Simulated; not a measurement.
# H2: geometry relaxation

The run: geometry relaxation of H2. Method and program: RKS PBE0-D4/def2-TZVP.

Figures and captions count atoms from 1; the log counts them from 0 in places.

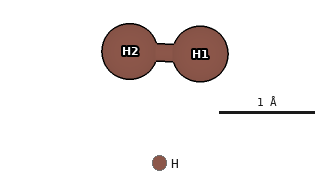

Figure 1. The starting structure (ball-and-stick view, seen at an oblique angle; atoms are numbered from 1 in the order of the input).

**Input**
```yaml
crystal:
  periodic: [false, false, false]
  atoms:
    - {symbol: H, position_ang: [-0.666255, -1.482572, 1.676733]}
    - {symbol: H, position_ang: [0.067014, -1.376215, 1.774081]}
basis:
  gaussian: {orbitals: def2-TZVP}
hamiltonian: {xc: pbe0, dispersion: d4}
relax: {f_tol: 0.005, max_steps: 200}
```

Run on 4 threads of Arm Neoverse V2, 23 GiB of memory available, shared host.

Command:
```bash
dft run in.yaml --threads 4 --pin off --events-out ev --progress --plain --max-ram 9574MiB
```

**The program's output**
```
Functional definition: PBE0
  name "PBE0"
  cite "Adamo & Barone, J. Chem. Phys. 110, 6158 (1999) doi:10.1063/1.478522"
  cite "Perdew, Burke & Ernzerhof, Phys. Rev. Lett. 77, 3865 (1996) doi:10.1103/PhysRevLett.77.3865"
  parent pbe
  parameter a = 0.25
  parameter kappa = 0.804
  parameter beta = 0.06672455060314922
  exchange = (1 - a)*pbe_x(kappa = kappa, mu = beta*pi^2/3) + a*exact_x
  correlation = pbe_c(beta = beta)
88 factors; their error is unknown
mean field evaluation 1: about -31.7046 eV, gradient 5.0e0 eV
mean field evaluation 2: about -31.7888 eV, gradient 7.3e-1 eV
mean field evaluation 4: about -31.7886 eV, gradient 6.0e-2 eV
mean field evaluation 8: about -31.7886 eV, gradient 1.7e-5 eV
mean field -31.78862672 eV, -1.1682104849 hartree, gradient 1.7e-5 eV, S^2 0.000000; 0 other end points of the search recorded, 0 dependent functions left out
the calculation of the forces begins
reference -31.78864259 eV, -1.1682110681 hartree; 1, 1 occupied and 11, 11 virtual orbitals, 88 factors
relax step   1: F+E_penalty+E_count = -31.79023366 eV  Δ(F+E_penalty+E_count) = +0.000e0 eV  max|allowed force component| = 4.212e-2 eV/Å  Δτ_max = 0.0000 Å  (15 SCF iters, accepted)
these checks for a lower state are left out or cut short: starts, cluster_reference, orbital_swaps, neighbouring_geometries, increment
88 factors; their error is unknown
mean field -31.78865273 eV, -1.1682114409 hartree, gradient 8.4e-5 eV, S^2 0.000000; 0 other end points of the search recorded, 0 dependent functions left out
the calculation of the forces begins
reference -31.78866860 eV, -1.1682120238 hartree; 1, 1 occupied and 11, 11 virtual orbitals, 88 factors
relax step   2: F+E_penalty+E_count = -31.79025928 eV  Δ(F+E_penalty+E_count) = -2.562e-5 eV  max|allowed force component| = 1.024e-3 eV/Å  Δτ_max = 0.0006 Å  (12 SCF iters, accepted)
88 factors; their error is unknown
mean field evaluation 16: about -31.7887 eV, gradient 8.4e-5 eV
mean field -31.78865273 eV, -1.1682114409 hartree, gradient 8.4e-5 eV, S^2 0.000000; 1 other end points of the search recorded, 0 dependent functions left out
the calculation of the forces begins
reference -31.78866860 eV, -1.1682120238 hartree; 1, 1 occupied and 11, 11 virtual orbitals, 88 factors
Total energy: -31.79027515 eV, -1.1682710634 hartree
Atom 0 at    -0.665684    -1.482489     1.676809 Å, force     0.001024     0.000149     0.000136 eV/Å
Atom 1 at     0.066443    -1.376298     1.774005 Å, force    -0.001024    -0.000149    -0.000136 eV/Å
Dipole moment:     0.000000     0.000000     0.000000 e Å
```

**Trajectory as extended XYZ (Å, eV, eV/Å), 2 frames, from step=1 to step=2**
```
2
Properties=species:S:1:pos:R:3:forces:R:3 step=1 energy=-31.79023
H    -0.6663   -1.4826    1.6767    0.0421   0.0061   0.0056
H     0.0670   -1.3762    1.7741   -0.0421  -0.0061  -0.0056
2
Properties=species:S:1:pos:R:3:forces:R:3 step=2 energy=-31.79026
H    -0.6657   -1.4825    1.6768    0.0010   0.0001   0.0001
H     0.0664   -1.3763    1.7740   -0.0010  -0.0001  -0.0001
```

**Summary**

| quantity | value |
| --- | --- |
| outcome | converged |
| total energy | −31.7903 eV |
| mean-field energy | −31.7887 eV |
| dispersion energy | −0.0016 eV |
| SCF solution under orbital rotations | stable |
| largest force (length of the vector) at the end | 0.001 eV/Å |
| dipole moment | 0.00 D |
| peak memory | 0.46 GiB |

The PBE0-D4/def2-TZVP relaxation behind this (2 atoms in its input) took 0.1 s of wall time on 4 threads of Arm Neoverse V2. The machine was shared with other jobs. The program was a development build.
